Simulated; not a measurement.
**Cost against accuracy in the optics of TiSeO (model structure)**

How far do the settings move the optical read-outs of TiSeO (model structure)? The cell was made here by substitution or stacking, whether or not such a phase is known.

Calculated with an electronic-structure code; DFT, PBE, plane-wave PAW, default files, scalar-relativistic, independent-particle optical response without local fields.

### 1. Starting point

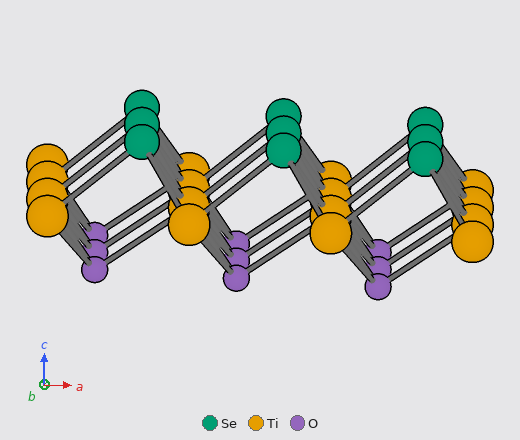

The starting structure, seen nearly edge on (selenium teal, titanium orange, oxygen purple). 3×3×1 cells are drawn. Some periodic images of atoms are drawn too.

The cell holds 3 atoms: 1 Se, 1 Ti and 1 O. Cell: a = 3.170 Å, b = 3.170 Å, c = 29.108 Å, α = 90.0°, β = 90.0°, γ = 120.0°. All S replaced by O in a single layer of TiSeS. Vacuum lies along c. The height across the vacuum is the one that the program set for its solve, not the one typed.

### 2. Relaxation

The structure was built or cut out here, so it is relaxed before any spectrum is computed.

This step: DFT, PBE, plane-wave PAW, default files, scalar-relativistic, relaxation.

Input file input.yaml:

```yaml
crystal:
  lattice:
    - [3.17024667, 0.0, 0.0]
    - [-1.58512333, 2.74551415, 0.0]
    - [0.0, 0.0, 18.92030911]
  atoms:
    - { symbol: Se, position: [0.66666667, 0.33333333, 0.57013807] }
    - { symbol: Ti, position: [0.0, 0.0, 0.49375367] }
    - { symbol: O, position: [0.33333333, 0.66666667, 0.42986193] }
  periodic: [true, true, false]
kpoints:
  mp_grid: { grid: [10, 10, 1] }
scf:
  occupations: { method: fermi_dirac, width: 0.05 }
hamiltonian:
  xc: pbe
  pseudopotentials: { kind: paw }
output:
  forces: true
  stress: true
relax:
  f_tol: 0.02
  max_steps: 50
  cell: {}
```

Started as:

```bash
$ dft run input.yaml --threads 4 --pin off --max-ram 8192MiB --backend cpu --events-out ev --progress --plain --runs-dir out
```

Numbers of over 12 decimals in the logs are rounded to 6 here.

Log:

```text
[...]
F+E_penalty+E_count = -8539.61444673 eV   max|allowed force component| = 5.133e-4 eV/Å   (the final SCF, on the basis selected at the relaxed cell)
  cell:  # Å, volume = 262.6677 Å³
    - [3.227980, -2.939321692380204e-9, 0]
    - [-1.613990, 2.795512, 0]
    - [0, 0, 29.108136]
  atoms:
    - { symbol: Se, position: [0.666667, 0.333333, 0.372479] }
    - { symbol: Ti, position: [-9.242797549637192e-18, 0, 0.311873] }
    - { symbol: O, position: [0.333333, 0.666667, 0.286589] }
[key lines of the parts left out:]
SCF converged after 7 iterations
Free energy (F): -8539.614447 eV
Fermi energy:    -4.329149 eV
P = ½ c Tr σ = 0.0032 N/m
```

It took 15 s on 4 threads of Intel Xeon Platinum 8488C (Sapphire Rapids), shared host; peak memory 0.65 GiB.

With the open boundary the program solves in a cell lengthened to 29.1 Å along the normal; volumes below are of that cell.

Relaxation path:

| step | energy less that of the first step (eV) | largest force component (eV/Å) | volume (Å³) |
| --- | --- | --- | --- |
| 1 | 0.0000 | 8.1864 | 253.36 |
| 2 | -1.5458 | 2.0164 | 260.14 |
| 3 | -1.6409 | 0.2363 | 258.12 |
| 4 | -1.6489 | 0.0468 | 261.80 |
| 5 | -1.6489 | 0.0066 | 262.45 |
| 6* | -1.6522 | 0.0060 | 262.45 |
| 7 | -1.6522 | 0.0005 | 262.67 |
| 8* | -1.6522 | 0.0005 | 262.67 |

Relaxation steps marked * repeat the geometry before them on a plane-wave basis chosen anew for their cell, so energy and pressure can jump there.

Forces are held to the 6 operations that the run works with; a distortion that breaks them can't arise in this run.

| cell as run | before | after | change |
| --- | --- | --- | --- |
| a (Å) | 3.170 | 3.228 | +1.8 % |
| b (Å) | 3.170 | 3.228 | +1.8 % |

The atoms that moved most (Å, along periodic axes as changes of fractional coordinates times the final cell, across vacuum about the mean position):

| atom | dx | dy | dz | length |
| --- | --- | --- | --- | --- |
| Ti2 | 0.000 | 0.000 | -0.264 | 0.264 |
| O3 | 0.000 | 0.000 | 0.209 | 0.209 |
| Se1 | 0.000 | 0.000 | 0.055 | 0.055 |

Final coordinates:

```xyz
3
Lattice="3.2280 0.0000 0.0000 -1.6140 2.7955 0.0000 0.0000 0.0000 29.1081" Properties=species:S:1:pos:R:3
Se    1.6140    0.9318   10.8422
Ti    0.0000    0.0000    9.0780
O     0.0000    1.8637    8.3421
```

The relaxation ends with a largest force component of 5.1e-4 eV/Å.

### 3. Spectrum

With the density converged, the vertical transitions are summed over the zone.

This step: DFT, PBE, plane-wave PAW, default files, scalar-relativistic, independent-particle optical response without local fields.

Input file input.yaml:

```yaml
crystal:
  lattice:
    - [3.2279797483, -2.9e-09, 0.0]
    - [-1.6139898716, 2.7955124664, 0.0]
    - [0.0, 0.0, 29.1081358591]
  atoms:
    - { symbol: Se, position: [0.6666666667, 0.3333333333, 0.3724790521] }
    - { symbol: Ti, position: [0.0, 0.0, 0.311873066] }
    - { symbol: O, position: [0.3333333333, 0.6666666667, 0.2865888349] }
  periodic: [true, true, false]
kpoints:
  mp_grid: { grid: [12, 12, 1] }
scf:
  occupations: { method: fermi_dirac, width: 0.05 }
hamiltonian:
  xc: pbe
  pseudopotentials: { kind: paw }
output:
  optics:
    e_range: [0, 15]
    de: 0.05
    sigma: 0.1
    drude_damping: 0.1
    nscf_kmesh: { grid: [24, 24, 1] }
    bands: { spectra_wanted_up_to: 15 }
```

Log:

```text
[...]
Crystal: 3 atoms, lattice volume = 262.668 Å³
Basis set: ecut = 420 eV, 5233 PW (Γ)
Bands: 21, of which v1, the nominal top of the filled ones, is band 17 counted from 1 (16 counted from 0)
[...]
k-points: 19 of 144 (time reversal used)
[...]
SCF 1 converged in 11 iterations: F = -8539.614654 eV  dr2 = 4.46e-12
[...]
SCF converged after 11 iterations
Free energy (F): -8539.614654 eV
[...]
Fermi energy:    -4.341942 eV
[...]
(head of the table of spectra)
# intraband_term = drude
# n_periodic_directions = 2
# eps1_interband_at_0(xx yy zz xy xz yz) = 9.403624 9.403624 2.341941 -0.000000 0.000000 0.000000
# eps1_interband_at_0_completed(xx yy zz) = 9.417217 9.417217 2.356574
# k_sum = mesh_cells
# eps2_relative_error = 0.0003
# drude_weight_relative_error = 0.0021
# eps1_interband_at_0_relative_error = 0.0046
# f_sum_interband_n_eff(xx yy zz) = 16.350741 16.350741 16.089102
# f_sum_interband_n_eff_momentum_only(xx yy zz) = 14.217090 14.217090 14.046334
# fermi_ev = -4.361940
# fermi_mp_grid = 24 24 1
# fermi_mp_shift = 0 0 0
# occupation_method = fermi_dirac
# smearing_width_ev = 5e-2
# drude_damping_ev = 1e-1
# drude_plasma_energy_squared_ev2(xx yy zz xy xz yz) = 0.216167 0.216167 0.000000 -0.000000 0.000000 0.000000
# drude_plasma_energy_ev(xx yy zz) = 0.464938 0.464938 0.000000
# f_sum_intraband_n_eff(xx yy zz) = 0.041180 0.041180 0.000000
# f_sum_n_eff(xx yy zz) = 16.391920 16.391920 16.089102 of n_electrons = 34.000000
```

Elapsed: 2 min, on 4 threads; peak memory 2.3 GiB; 7.7 min of CPU time.

This run has no spin polarisation, although Ti can carry a moment.

Numbers from this step:

```
strongest absorbance peak                           : 5.046 eV
peak absorbance                                     : 17.38 %
bands summed                                        : 76
spectra valid up to                                 : 23.55 eV
program's estimate of the k-sum error in Im epsilon : 0.03 %
electrons in the f-sum                              : 16.39
```

The absorbance of the free sheet, E ∥ x or y has structure finer than the step of the table below, so its rows give means over 1 eV, whole bins alone (the curve runs from 0.3 to 15 eV). Peaks (eV: height): 0.7: 8.40, 2.8: 11.5, 5.0: 17.4, 6.7: 10.5, 8.9: 13.7, 9.6: 12.0, 11.2: 8.19.

The absorbance of the free sheet, E ∥ x or y by photon energy; means over each step:

| photon energy (eV) | absorbance of the free sheet, E ∥ x or y (%) |
| --- | --- |
| 1 | 7.03 |
| 2 | 6.27 |
| 3 | 7.07 |
| 4 | 4.99 |
| 5 | 11.5 |
| 6 | 9.42 |
| 7 | 4.72 |
| 8 | 7.79 |
| 9 | 11.1 |
| 10 | 9.42 |
| 11 | 6.79 |
| 12 | 5.90 |
| 13 | 5.86 |
| 14 | 5.62 |

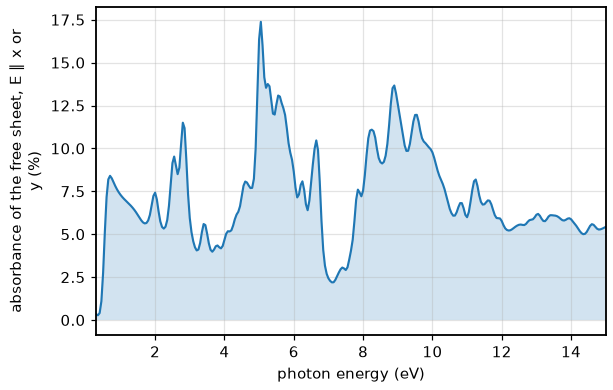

Absorbance of the free sheet, E ∥ x or y, plotted against photon energy.

### 4. Uniaxial strain, x -2.0 %

Deforming the cell changes overlaps and with them gaps and oscillator strengths.

input.yaml: that of step 3 with these lines changed.

```diff
@@ -2,4 +2,4 @@
   lattice:
-    - [3.2279797483, -2.9e-09, 0.0]
-    - [-1.6139898716, 2.7955124664, 0.0]
+    - [3.1634201533, -2.9e-09, 0.0]
+    - [-1.5817100742, 2.7955124664, 0.0]
     - [0.0, 0.0, 29.1081358591]
@@ -11,3 +11,3 @@
 kpoints:
-  mp_grid: { grid: [12, 12, 1] }
+  mp_grid: { grid: [13, 13, 1] }
 scf:
@@ -23,3 +23,3 @@
     drude_damping: 0.1
-    nscf_kmesh: { grid: [24, 24, 1] }
+    nscf_kmesh: { grid: [22, 22, 1] }
     bands: { spectra_wanted_up_to: 15 }
```

Log:

```text
[...]
Crystal: 3 atoms, lattice volume = 257.414 Å³
Basis set: ecut = 420 eV, 5077 PW (Γ)
Bands: 21, of which v1, the nominal top of the filled ones, is band 17 counted from 1 (16 counted from 0)
[...]
k-points: 49 of 169 (time reversal used)
[...]
SCF 1 converged in 11 iterations: F = -8539.598334 eV  dr2 = 3.37e-12
[...]
SCF converged after 11 iterations
Free energy (F): -8539.598334 eV
[...]
Fermi energy:    -4.273055 eV
[...]
(head of the table of spectra)
# intraband_term = drude
# n_periodic_directions = 2
[...]
# eps1_interband_at_0_completed(xx yy zz) = 10.684914 8.691410 2.358688
# k_sum = mesh_cells
# eps2_relative_error = 0.0004
# drude_weight_relative_error = 0.0044
# eps1_interband_at_0_relative_error = 0.0037
# f_sum_interband_n_eff(xx yy zz) = 16.332118 16.336994 16.094342
# f_sum_interband_n_eff_momentum_only(xx yy zz) = 14.167377 14.188647 14.034819
# fermi_ev = -4.281952
# fermi_mp_grid = 22 22 1
# fermi_mp_shift = 0 0 0
# occupation_method = fermi_dirac
# smearing_width_ev = 5e-2
# drude_damping_ev = 1e-1
[...]
# drude_plasma_energy_ev(xx yy zz) = 0.571290 0.516864 0.000000
# f_sum_intraband_n_eff(xx yy zz) = 0.060930 0.049874 0.000000
# f_sum_n_eff(xx yy zz) = 16.393048 16.386867 16.094342 of n_electrons = 34.000000
```

Wall time 2.7 min (4 threads); peak memory 3 GiB.

Read-outs, printed or worked out from the files:

```
strongest absorbance peak                           : 5.252 eV
peak absorbance                                     : 14.86 %
bands summed                                        : 75
spectra valid up to                                 : 23.16 eV
program's estimate of the k-sum error in Im epsilon : 0.04 %
```

The atoms keep their fractional positions in the strained cell; they aren't relaxed.

The strongest peak goes from 5.05 to 5.25 eV, at 1.4 times the base run's time.

### 5. A changed input

In this try the input is made faulty on purpose, to show what that does.

Input file input.yaml:

```yaml
crystal:
  lattice:
    - [3.2279797483, -2.9e-09, 0.0]
    - [-1.6139898716, 2.7955124664, 0.0]
    - [0.0, 0.0, 29.1081358591]
  atoms:
    - { symbol: Se, position: [0.6666666667, 0.3333333333, 0.3724790521] }
    - { symbol: Ti, position: [0.0, 0.0, 0.311873066] }
    - { symbol: O, position: [0.3333333333, 0.6666666667, 0.2865888349] }
  periodic: [true, true, false]
kpoints:
  mp_grid: { grid: [12, 12, 1] }
scf:
  occupations: { method: fermi_dirac, width: 0.05 }
  max_iter: 60
hamiltonian:
  xc: pbe
  pseudopotentials: { kind: paw }
output:
  optics:
    e_range: [0, 15]
    de: 0.05
    sigma: 3.0
    drude_damping: 0.1
    nscf_kmesh: { grid: [24, 24, 1] }
    bands: { spectra_wanted_up_to: 15 }
```

Log:

```text
[...]
Crystal: 3 atoms, lattice volume = 262.668 Å³
Basis set: ecut = 420 eV, 5233 PW (Γ)
Bands: 21, of which v1, the nominal top of the filled ones, is band 17 counted from 1 (16 counted from 0)
Symmetry: 6 space group operations
[...]
k-points: 19 of 144 (time reversal used)
[...]
SCF iter   1: F=—  HF=-8539.615188 eV  |F-HF|=—  |Δ(HF+E_count)|=         —  Δρ=2.59e-3  dr2=3.87e-2  ethr=1.77e-3  ⟨swp⟩=10.9  Hψ=2617  notcnv=0
[...]
SCF iter  11: F=-8539.614654 eV  HF=-8539.614654 eV  |F-HF|=7.82e-11  |Δ(HF+E_count)|=  1.16e-10  Δρ=4.93e-8  dr2=4.46e-12  ethr=1.00e-12  ⟨swp⟩=4.4  Hψ=1762  notcnv=0
SCF 1 converged in 11 iterations: F = -8539.614654 eV  dr2 = 4.46e-12
[...]
NSCF: frozen V_eff on 61 k-points
WARN: output.optics: on 3 of the rows wanted, those up to 15.000 eV, the energy-loss function is not bounded in the bands left out, and is left empty along some axis. In full: what the bands over the 131 summed would add to eps1, eps2 and the energy-loss function is held between a lower and an upper bound (3 Lanczos steps). eps1, eps2 and their loss function (loss_summed_bands) are given on every row as the summed ba [...]
SCF converged after 11 iterations
Free energy (F): -8539.614654 eV
[...]
Internal energy: -8539.609625 eV  (E = F + TS)
E sigma→0 (E₀):  -8539.612139 eV
Entropy (-TS):   -0.005028 eV (-1.676 meV/atom)
Fermi energy:    -4.341942 eV
[...]
--- Band table (eV; the first three rows and the last of 19) ---
  k-point 0: bands = [... 13 lower, -10.3306, -7.6388, -4.3301, -4.3301, -3.7997, -3.7997, -3.3368, -1.3658]
  k-point 1: bands = [... 13 lower, -10.2026, -7.5191, -4.9154, -4.6491, -3.9508, -3.5323, -3.0454, -1.3079]
  k-point 2: bands = [... 13 lower, -10.0175, -7.2871, -6.1237, -5.1045, -4.0378, -3.2383, -2.8608, -1.7052]
  k-point 18: bands = [... 13 lower, -9.9054, -8.4884, -7.9489, -7.5094, -4.0644, -3.5515, -3.1040, -2.3157]
  the weakly bound empty levels are not read free of the cell's end (no_gap_told)
```

Run time: 3.1 min. Hardware: 4 threads; peak memory 2 GiB.

Reading the cycles: dr2 is the Hartree energy of the density residual (eV), the measure of convergence; HF is the Harris–Foulkes estimate of the energy, which meets the free energy F at convergence.

The run finished. A setting was moved off its sound value on purpose, so it serves as a test and not as the result.

The fault put into the input: lines several electronvolts wide (output.optics.sigma = 3.0).

The cure is to go back to the base run's input.

The strongest peak, at 5.05 eV before, now lies at 5.96 eV, at 1.5 times the base run's time. The lines are 3 eV wide here and 0.1 eV there, which moves peaks by itself.

The absorbance of the free sheet has structure finer than the step of the table below, so its rows give means over 1 eV, whole bins alone (the curve runs from 0.3 to 15 eV). Peaks (eV: height): sound run 0.7: 8.40, 2.8: 11.5, 5.0: 17.4, 6.7: 10.5, 8.9: 13.7, 9.6: 12.0, 11.2: 8.19; this run 6.0: 9.20.

The runs together. Absorbance of the free sheet against photon energy; means over each step:

| photon energy (eV) | sound run (%) | this run (%) |
| --- | --- | --- |
| 1 | 7.03 | 1.36 |
| 2 | 6.27 | 4.04 |
| 3 | 7.07 | 6.64 |
| 4 | 4.99 | 8.29 |
| 5 | 11.5 | 9.02 |
| 6 | 9.42 | 9.19 |
| 7 | 4.72 | 9.12 |
| 8 | 7.79 | 8.98 |
| 9 | 11.1 | 8.81 |
| 10 | 9.42 | 8.49 |
| 11 | 6.79 | 7.96 |
| 12 | 5.90 | 7.25 |
| 13 | 5.86 | 6.49 |
| 14 | 5.62 | 5.78 |

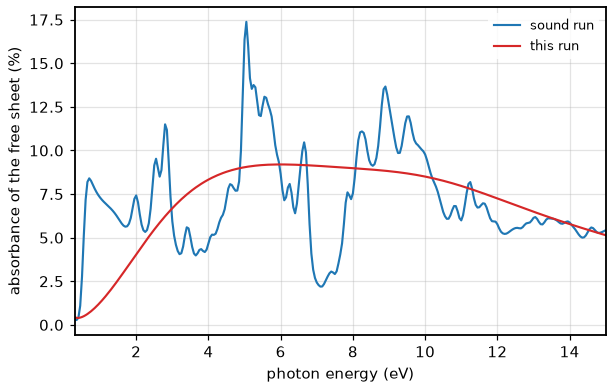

Absorbance of the free sheet, plotted against photon energy.

### 6. Settings drawn wide

A setting or two is moved away from the usual value to see whether the spectrum cares.

input.yaml: that of step 5 with these lines changed.

```diff
@@ -14,3 +14,2 @@
   occupations: { method: fermi_dirac, width: 0.05 }
-  max_iter: 60
 hamiltonian:
@@ -22,3 +21,3 @@
     de: 0.05
-    sigma: 3.0
+    sigma: 0.1
     drude_damping: 0.1
@@ -26 +25,3 @@
     bands: { spectra_wanted_up_to: 15 }
+basis:
+  ecutwfc: "700 eV"
```

Log:

```text
[...]
Crystal: 3 atoms, lattice volume = 262.668 Å³
Basis set: ecut = 700 eV, 10919 PW (Γ)
Bands: 21, of which v1, the nominal top of the filled ones, is band 17 counted from 1 (16 counted from 0)
[...]
k-points: 19 of 144 (time reversal used)
[...]
SCF 1 converged in 11 iterations: F = -8539.623178 eV  dr2 = 3.06e-12
[...]
SCF converged after 11 iterations
Free energy (F): -8539.623178 eV
[...]
Fermi energy:    -4.341865 eV
[...]
(head of the table of spectra)
# intraband_term = drude
# n_periodic_directions = 2
[...]
# eps1_interband_at_0_completed(xx yy zz) = 9.415401 9.415401 2.356682
# k_sum = mesh_cells
# eps2_relative_error = 0.0004
# drude_weight_relative_error = 0.0030
# eps1_interband_at_0_relative_error = 0.0053
# f_sum_interband_n_eff(xx yy zz) = 16.365623 16.365623 16.103868
# f_sum_interband_n_eff_momentum_only(xx yy zz) = 14.227691 14.227691 14.055904
# fermi_ev = -4.361890
# fermi_mp_grid = 24 24 1
# fermi_mp_shift = 0 0 0
# occupation_method = fermi_dirac
# smearing_width_ev = 5e-2
# drude_damping_ev = 1e-1
[...]
# drude_plasma_energy_ev(xx yy zz) = 0.464814 0.464814 0.000000
# f_sum_intraband_n_eff(xx yy zz) = 0.041158 0.041158 0.000000
# f_sum_n_eff(xx yy zz) = 16.406781 16.406781 16.103868 of n_electrons = 34.000000
```

Run time: 2.5 min. Hardware: 4 threads; peak memory 3.6 GiB; 9.5 min of CPU time.

Read-outs, printed or worked out from the files:

```
strongest absorbance peak : 5.046 eV
peak absorbance           : 17.38 %
bands summed              : 76
spectra valid up to       : 23.62 eV
electrons in the f-sum    : 16.41
```

The absorbance of the free sheet has structure finer than the step of the table below, so its rows give means over 1 eV, whole bins alone (the curve runs from 0.3 to 15 eV). Peaks (eV: height): base run 0.7: 8.40, 2.8: 11.5, 5.0: 17.4, 6.7: 10.5, 8.9: 13.7, 9.6: 12.0, 11.2: 8.19; settings drawn wide 0.7: 8.41, 2.8: 11.5, 5.0: 17.4, 6.7: 10.5, 8.9: 13.6, 9.6: 12.0, 11.2: 8.20.

The runs together. Absorbance of the free sheet against photon energy; means over each step:

| photon energy (eV) | base run (%) | settings drawn wide (%) |
| --- | --- | --- |
| 1 | 7.03 | 7.03 |
| 2 | 6.27 | 6.27 |
| 3 | 7.07 | 7.07 |
| 4 | 4.99 | 4.99 |
| 5 | 11.5 | 11.5 |
| 6 | 9.42 | 9.42 |
| 7 | 4.72 | 4.72 |
| 8 | 7.79 | 7.79 |
| 9 | 11.1 | 11.1 |
| 10 | 9.42 | 9.43 |
| 11 | 6.79 | 6.80 |
| 12 | 5.90 | 5.90 |
| 13 | 5.86 | 5.86 |
| 14 | 5.62 | 5.62 |

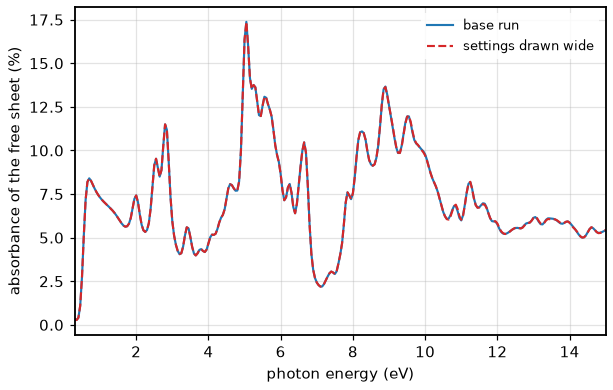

Absorbance of the free sheet, plotted against photon energy.

The strongest peak stays at 5.05 eV, at 1.3 times the base run's time.

(Part 1 of 2 ends here.)

[Logs are printed without paths, hosts, clocks, repeated set-up lines and the standing remarks that a program may print on its own settings, such as how far it seeks lower states.]

[Hosts, paths, dates, database ids (printed as entryN), source tags and the programs' standing remarks are cut or masked in the printed files.]
